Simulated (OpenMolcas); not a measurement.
## Mn⁴⁺: multiconfigurational calculation

- system: Mn⁴⁺, among 4 point charges of −1 e at 1.86 Å, square (D4h), whose field is part of the energies.
- method: state-averaged CASSCF, active space 3 electrons in the shell 3d, basis ANO-RCC-VDZP, DKH2 scalar Hamiltonian, spin-orbit coupling by RASSI with atomic mean-field integrals (OpenMolcas)

**Input**
```
&GATEWAY
Coord
1

Mn 0.0 0.0 0.0
Basis=ANO-RCC-VDZP
Group=XYZ
NoMove
AngMom=0.0 0.0 0.0
AMFI
XField
2 Angstrom 0
1.860000 0.000000 0.000000 -1.000000
0.000000 1.860000 0.000000 -1.000000
&SEWARD
&RASSCF
FileOrb=start.orb
Symmetry=1
Spin=4
nActEl=3 0 0
Inactive=3 6
Ras2=5 0
CIRoot=10 10 1
SDav=10
CIMx=300
Iter=120 100
PrWF=0.3
OrbListing=Nothing
MaxOrb=0
>>> COPY $Project.JobIph JOB001
&RASSCF
FileOrb=start.orb
Symmetry=1
Spin=2
nActEl=3 0 0
Inactive=3 6
Ras2=5 0
CIRoot=40 40 1
SDav=40
CIMx=300
Iter=120 100
PrWF=0.3
OrbListing=Nothing
MaxOrb=0
>>> COPY $Project.JobIph JOB002
&RASSI
NrOfJobIphs=2 10 40
1 2 3 4 5 6 7 8 9 10
1 2 3 4 5 6 7 8 9 10 11 12 13 14 15 16 17 18 19 20 21 22 23 24 25 26 27
28 29 30 31 32 33 34 35 36 37 38 39 40
IphNames
JOB001
JOB002
EJob
SpinOrbit
DIPRint=1.0
SOCoupling=1000.0
Subsets=2
Property=9
'ANGMOM' 1 'ANGMOM' 2 'ANGMOM' 3 'MLTPL  1' 1 'MLTPL  1' 2 'MLTPL  1' 3
'AMFI' 1 'AMFI' 2 'AMFI' 3
SOProperty=3
'ANGMOM' 1 'ANGMOM' 2 'ANGMOM' 3
```

The file start.orb holds starting orbitals from an earlier step. A driver script formed the levels outside the program, from RASSI's spin-orbit matrix and the active-space energies, averaged over the components of each term or state.

Run as:
```bash
OMP_NUM_THREADS=1 MOLCAS_MEM=1689 MOLCAS_PROJECT=a pymolcas a.inp > a.log  # once for each step of the input, in one work folder
```

**The program's output (extracts)**
```
--- SEWARD ---
Basis set label: MN.ANO-RCC...5S4P2D1F.

      Electronic valence basis set:
      ------------------
      Associated Effective Charge  25.000000 au
      Associated Actual Charge     25.000000 au
      Nuclear Model: Point charge

      Shell  nPrim  nBasis  Cartesian Spherical Contaminant
         s      21       5        X
         p      15       4        X
         d      10       2                 X
         f       6       1                 X
                  Relativistic Douglas-Kroll-Hess integrals:
                    - DKH order of Hamiltonian: 2
                    - DKH order of Properties : 0
                  Atomic mean-field integrals
--- RASSCF ---
Wave function specifications:
      -----------------------------

      Number of closed shell electrons          18
      Number of electrons in active shells       3
      Max number of holes in RAS1 space          0
      Max nr of electrons in RAS3 space          0
      Number of inactive orbitals                9
      Number of active orbitals                  5
      Number of secondary orbitals              20
      Spin quantum number                      1.5
      State symmetry                             1
Orbital specifications:
      -----------------------

      Symmetry species                           1   2
                                                ag  au
      Frozen orbitals                            0   0
      Inactive orbitals                          3   6
      Active orbitals                            5   0
      RAS1 orbitals                              0   0
      RAS2 orbitals                              5   0
      RAS3 orbitals                              0   0
      Secondary orbitals                         7  13
      Deleted orbitals                           0   0
      Number of basis functions                 15  19
      Number of CSFs                            10
      Number of root(s) required                10
      Iter CI   SX   CI       RASSCF       Energy    max ROT     max BLB   max BLB  Level Ln srch  Step   QN
          iter iter root      energy       change     param      element    value   shift minimum  type update
 Nr of preliminary CI iterations:   1
      Total energies have been shifted. Add                -1000.00 au
        1   1    7    0  -157.66782110    0.00E+00  -2.40E-01*   5  11 2 -6.01E-01*  0.00   0.00    SX    NO
        2   1    6    0  -158.06369619   -3.96E-01* -4.05E-02    6  12 2  2.13E-01*  0.00   0.00    SX    NO
        3   1    6    0  -158.07665965   -1.30E-02* -2.63E-02    5  11 2 -4.30E-02*  0.00   0.00    SX    NO
        4   1    6    0  -158.07849105   -1.83E-03* -1.13E-02    6  12 2  2.26E-02*  0.00   0.00    SX    NO
        5   1    6    0  -158.07883843   -3.47E-04*  3.68E-03    4  10 2 -9.79E-03*  0.00   0.68    QN   YES
        6   1    4    0  -158.07893512   -9.67E-05*  3.54E-04    4  10 2 -2.19E-04*  0.00   1.02    QN   YES
        7   1    4    0  -158.07893522   -9.82E-08* -1.51E-04    6   9 1  1.05E-04*  0.00   0.72    QN   YES
        8   1    4    0  -158.07893524   -2.25E-08* -3.90E-06    6  12 2  5.26E-06   0.00   0.98    QN   YES
        9   1    2    0  -158.07893524   -3.77E-11  -3.80E-07    5  11 2 -4.08E-07   0.00   0.93    QN   YES
      Convergence after  9 iterations
       10   1    2    0  -158.07893524   -4.55E-13  -3.80E-07    6  12 2  4.54E-08   0.00   0.93    QN   YES
      Natural orbitals and occupation numbers for root  1
      sym 1:   0.229792   0.770208   1.000000   0.770208   0.229792
      Natural orbitals and occupation numbers for root  2
      sym 1:   0.770208   0.770208   1.000000   0.229792   0.229792
      Natural orbitals and occupation numbers for root  3
      sym 1:   1.000000   1.000000   0.000000   1.000000  -0.000000
::    RASSCF root number  1 Total energy:  -1158.11367854
::    RASSCF root number  2 Total energy:  -1158.11367854
::    RASSCF root number  3 Total energy:  -1158.11235330
::    RASSCF root number  4 Total energy:  -1158.10429729
::    RASSCF root number  5 Total energy:  -1158.10349897
::    RASSCF root number  6 Total energy:  -1158.10230996
::    RASSCF root number  7 Total energy:  -1158.10230996
::    RASSCF root number  8 Total energy:  -1158.02981537
::    RASSCF root number  9 Total energy:  -1158.00370523
::    RASSCF root number 10 Total energy:  -1158.00370523
--- RASSCF ---
Wave function specifications:
      -----------------------------

      Number of closed shell electrons          18
      Number of electrons in active shells       3
      Max number of holes in RAS1 space          0
      Max nr of electrons in RAS3 space          0
      Number of inactive orbitals                9
      Number of active orbitals                  5
      Number of secondary orbitals              20
      Spin quantum number                      0.5
      State symmetry                             1
Orbital specifications:
      -----------------------

      Symmetry species                           1   2
                                                ag  au
      Frozen orbitals                            0   0
      Inactive orbitals                          3   6
      Active orbitals                            5   0
      RAS1 orbitals                              0   0
      RAS2 orbitals                              5   0
      RAS3 orbitals                              0   0
      Secondary orbitals                         7  13
      Deleted orbitals                           0   0
      Number of basis functions                 15  19
      Number of CSFs                            40
      Number of root(s) required                40
      Iter CI   SX   CI       RASSCF       Energy    max ROT     max BLB   max BLB  Level Ln srch  Step   QN
          iter iter root      energy       change     param      element    value   shift minimum  type update
 Nr of preliminary CI iterations:   1
      Total energies have been shifted. Add                -1000.00 au
        1   1    5    0  -157.94572270    0.00E+00  -1.49E-02    8  15 1 -1.23E-02*  0.00   0.00    SX    NO
        2   1    6    0  -157.94637090   -6.48E-04* -4.69E-03    5  11 2 -1.15E-02*  0.00   0.00    SX    NO
        3   1    5    0  -157.94644450   -7.36E-05* -2.25E-03    5  11 2  4.35E-03*  0.00   0.00    SX    NO
        4   1    5    0  -157.94645861   -1.41E-05* -1.00E-03    5  11 2 -1.97E-03*  0.00   0.00    SX    NO
        5   1    5    0  -157.94646143   -2.82E-06* -3.11E-04    5  11 2  8.74E-04*  0.00   0.69    QN   YES
        6   1    4    0  -157.94646214   -7.11E-07* -1.64E-05    6   9 1  7.73E-06   0.00   1.00    QN   YES
        7   1    3    0  -157.94646214   -1.18E-10  -4.89E-06    6   9 1 -3.37E-06   0.00   0.70    QN   YES
      Convergence after  7 iterations
        8   1    3    0  -157.94646214   -2.48E-11  -4.89E-06    6  10 1  3.54E-08   0.00   0.70    QN   YES
      Natural orbitals and occupation numbers for root  1
      sym 1:   0.825081   0.547916   0.501195   0.825081   0.300728
      Natural orbitals and occupation numbers for root  2
      sym 1:   0.695737   0.557017   0.612024   0.848512   0.286710
      Natural orbitals and occupation numbers for root  3
      sym 1:   0.848512   0.557017   0.695737   0.612024   0.286710
::    RASSCF root number  1 Total energy:  -1158.02074310
::    RASSCF root number  2 Total energy:  -1158.01982315
::    RASSCF root number  3 Total energy:  -1158.01982315
::    RASSCF root number  4 Total energy:  -1158.01725775
::    RASSCF root number  5 Total energy:  -1158.01678773
::    RASSCF root number  6 Total energy:  -1158.01411433
::    RASSCF root number  7 Total energy:  -1158.01411433
::    RASSCF root number  8 Total energy:  -1158.01065593
::    RASSCF root number  9 Total energy:  -1158.01050283
::    RASSCF root number 10 Total energy:  -1158.00102183
::    RASSCF root number 11 Total energy:  -1157.99934934
::    RASSCF root number 12 Total energy:  -1157.99934934
::    RASSCF root number 13 Total energy:  -1157.99513177
::    RASSCF root number 14 Total energy:  -1157.99338768
::    RASSCF root number 15 Total energy:  -1157.99266000
::    RASSCF root number 16 Total energy:  -1157.99266000
::    RASSCF root number 17 Total energy:  -1157.98296440
::    RASSCF root number 18 Total energy:  -1157.98296440
::    RASSCF root number 19 Total energy:  -1157.98216712
::    RASSCF root number 20 Total energy:  -1157.98182507
::    RASSCF root number 21 Total energy:  -1157.97822050
::    RASSCF root number 22 Total energy:  -1157.97343487
::    RASSCF root number 23 Total energy:  -1157.97111979
::    RASSCF root number 24 Total energy:  -1157.96785332
::    RASSCF root number 25 Total energy:  -1157.96785332
::    RASSCF root number 26 Total energy:  -1157.96034152
::    RASSCF root number 27 Total energy:  -1157.95960121
::    RASSCF root number 28 Total energy:  -1157.95960121
::    RASSCF root number 29 Total energy:  -1157.89396646
::    RASSCF root number 30 Total energy:  -1157.89376698
--- RASSI ---
SPIN-FREE ENERGIES:
  (Shifted by EMIN (a.u.) =      -1158.1136785398)

 SF State       Relative EMIN(au)   Rel lowest level(eV)    D:o, cm**(-1)      L_eff

     1             0.0000000000        0.0000000000              0.0000         3.0
     2             0.0000000000        0.0000000000              0.0000         3.0
     3             0.0013252375        0.0360615497            290.8560         3.0
     4             0.0093812538        0.2552769193           2058.9472         3.0
     5             0.0101795691        0.2770001860           2234.1572         2.9
     6             0.0113685795        0.3093548077           2495.1148         3.0
     7             0.0113685795        0.3093548077           2495.1148         3.0
     8             0.0838631727        2.2820331835          18405.8389         1.2
    11             0.0929354436        2.5289022519          20396.9722         4.0
    12             0.0938553886        2.5539352306          20598.8768         4.0
    13             0.0938553886        2.5539352306          20598.8768         4.0
    14             0.0964207930        2.6237434407          21161.9180         4.1
    15             0.0968908131        2.6365333400          21265.0755         4.0
    16             0.0995642107        2.7092801943          21851.8184         4.1
    17             0.0995642107        2.7092801943          21851.8184         4.1
    18             0.1030226147        2.8033881607          22610.8504         4.1
    19             0.1031757065        2.8075540004          22644.4501         4.0
    10             0.1099733107        2.9925262348          24136.3518         1.1
     9             0.1099733107        2.9925262348          24136.3518         1.1
    20             0.1126567135        3.0655453431          24725.2907         4.9
    21             0.1143291965        3.1110559249          25092.3583         4.9
    22             0.1143291965        3.1110559249          25092.3583         4.9
    23             0.1185467741        3.2258220586          26018.0095         4.6
    24             0.1202908611        3.2732810824          26400.7924         4.8
    25             0.1210185408        3.2930822566          26560.4996         1.6
    26             0.1210185408        3.2930822566          26560.4996         1.6
    27             0.1307141361        3.5569128460          28688.4368         4.8
    28             0.1307141361        3.5569128460          28688.4368         4.8
    29             0.1315114233        3.5786081357          28863.4212         2.4
    30             0.1318534734        3.5879157938          28938.4925         2.7
    31             0.1354580391        3.6860010222          29729.6032         1.4
    32             0.1402436662        3.8162245705          30779.9269         4.6
    33             0.1425587471        3.8792211294          31288.0285         4.8
    34             0.1458252165        3.9681062911          32004.9356         3.3
    35             0.1458252165        3.9681062911          32004.9356         3.3
    36             0.1533370221        4.1725129352          33653.5864         2.7
    37             0.1540773269        4.1926576529          33816.0645         4.2
    38             0.1540773269        4.1926576529          33816.0645         4.2
    39             0.2197120813        5.9786703068          48221.2280         3.0
    40             0.2199115585        5.9840983592          48265.0082         3.0
Eigenvalues of complex Hamiltonian:
   -----------------------------------
  (Shifted by EMIN (a.u.) =      -1158.1136785398)

 SO State       Relative EMIN(au)   Rel lowest level(eV)    D:o, cm**(-1)     J-value

     1            -0.0032553723        0.0000000000              0.0000         1.2
     2            -0.0032553723        0.0000000000              0.0000         1.2
     3            -0.0015356349        0.0467964384            377.4387         1.8
     4            -0.0015356349        0.0467964384            377.4387         1.8
     5            -0.0005322038        0.0741011905            597.6664         1.6
     6            -0.0005322038        0.0741011905            597.6664         1.6
     7             0.0018336868        0.1384803509           1116.9194         2.8
     8             0.0018336868        0.1384803509           1116.9194         2.8
     9             0.0020091278        0.1432543444           1155.4242         3.3
    10             0.0020091278        0.1432543444           1155.4242         3.3
    11             0.0022003680        0.1484582564           1197.3966         1.9
    12             0.0022003680        0.1484582564           1197.3966         1.9
    13             0.0077489810        0.2994437075           2415.1764         1.8
    14             0.0077489810        0.2994437075           2415.1764         1.8
    15             0.0077826071        0.3003587214           2422.5565         1.8
    16             0.0077826071        0.3003587214           2422.5565         1.8
    17             0.0095413447        0.3482164095           2808.5548         2.8
    18             0.0095413447        0.3482164095           2808.5548         2.8
    19             0.0095497943        0.3484463325           2810.4092         2.6
    20             0.0095497943        0.3484463325           2810.4092         2.6
    21             0.0113920686        0.3985771718           3214.7417         3.2
    22             0.0113920686        0.3985771718           3214.7417         3.2
    23             0.0124702032        0.4279147072           3451.3649         3.5
    24             0.0124702032        0.4279147072           3451.3649         3.5
    25             0.0134694971        0.4551068793           3670.6845         4.1
    26             0.0134694971        0.4551068793           3670.6845         4.1
    27             0.0134831364        0.4554780238           3673.6780         4.3
    28             0.0134831364        0.4554780238           3673.6780         4.3
    29             0.0835753083        2.3627831868          19057.1316         1.5
    30             0.0835753083        2.3627831868          19057.1316         1.5
    31             0.0836655907        2.3652398961          19076.9463         2.0
    32             0.0836655907        2.3652398961          19076.9463         2.0
    33             0.0919068912        2.5894971081          20885.7027         3.5
    34             0.0919068912        2.5894971081          20885.7027         3.5
    35             0.0936471844        2.6368528988          21267.6529         3.5
    36             0.0936471844        2.6368528988          21267.6529         3.5
    37             0.0939822031        2.6459692222          21341.1810         4.4
    38             0.0939822031        2.6459692222          21341.1810         4.4
    39             0.0957704066        2.6946287178          21733.6463         4.0
    40             0.0957704066        2.6946287178          21733.6463         4.0
    41             0.0973145181        2.7366461322          22072.5396         3.0
Weights of the five most important spin-orbit-free states for each spin-orbit state.

 SO State  Total energy (au)           Spin-free states, spin, and weights
 -------------------------------------------------------------------------------------------------------
    1        -0.003255       1 1.5  0.4373    2 1.5  0.4373    3 1.5  0.1168    4 1.5  0.0034    7 1.5  0.0021
    2        -0.003255       1 1.5  0.4373    2 1.5  0.4373    3 1.5  0.1168    4 1.5  0.0034    7 1.5  0.0021
    3        -0.001536       1 1.5  0.4410    2 1.5  0.4410    3 1.5  0.1094    4 1.5  0.0029    5 1.5  0.0021
    4        -0.001536       2 1.5  0.4410    1 1.5  0.4410    3 1.5  0.1094    4 1.5  0.0029    5 1.5  0.0021
    5        -0.000532       3 1.5  0.4800    2 1.5  0.2443    1 1.5  0.2443    4 1.5  0.0143    7 1.5  0.0057
    6        -0.000532       3 1.5  0.4800    2 1.5  0.2443    1 1.5  0.2443    4 1.5  0.0143    7 1.5  0.0057
    7         0.001834       3 1.5  0.4401    2 1.5  0.2486    1 1.5  0.2486    4 1.5  0.0549    5 1.5  0.0029
    8         0.001834       3 1.5  0.4401    2 1.5  0.2486    1 1.5  0.2486    4 1.5  0.0549    5 1.5  0.0029
    9         0.002009       3 1.5  0.7434    1 1.5  0.1105    2 1.5  0.1105    7 1.5  0.0118    6 1.5  0.0118
   10         0.002009       3 1.5  0.7434    2 1.5  0.1105    1 1.5  0.1105    7 1.5  0.0118    6 1.5  0.0118
   11         0.002200       2 1.5  0.4790    1 1.5  0.4790    6 1.5  0.0131    7 1.5  0.0131    5 1.5  0.0121
   12         0.002200       1 1.5  0.4790    2 1.5  0.4790    6 1.5  0.0131    7 1.5  0.0131    5 1.5  0.0121
```

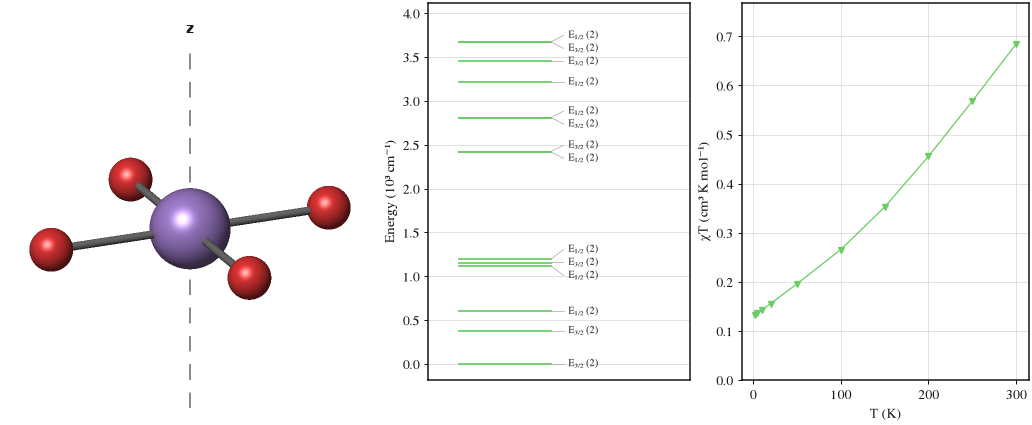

Figure 1. Mn⁴⁺ (3d³) among 4 point charges of −1 e at 1.86 Å, arranged as: square (D4h), with its levels and susceptibility. Labels give the representation in O, Td, D4 or D3 as the site allows (double group for half-integer spin) where it could be assigned and, in brackets, the degeneracy; spin-free states, where drawn, share the zero of the spin-orbit levels. Powder susceptibility by Van Vleck's formula. The ground level is E₃/₂, a Kramers doublet, 100 % from states of spin multiplicity 4. Its principal g values are 0.63, 1.36 and 1.36, easy-plane. The next level lies at 377 cm⁻¹ (E₃/₂). χT is 0.132 cm³ K mol⁻¹ at 2 K and 0.685 at 300 K, an effective moment of 2.34 μB.

**Results in brief**

- outcome: converged
- energy of the lowest spin-free term: −1158.11368 hartree
- energy of the lowest spin-orbit level: −1158.11693 hartree
- largest spread among components of a term: 0.0 cm⁻¹
- hardware: 1 CPU thread, shared host
- wall time: 9.2 s

**Notes**

Without dynamic correlation the splittings between terms come out too large, often by 20 to 50 %. Limits: point charges lack covalency, field too small at true ligand charges.
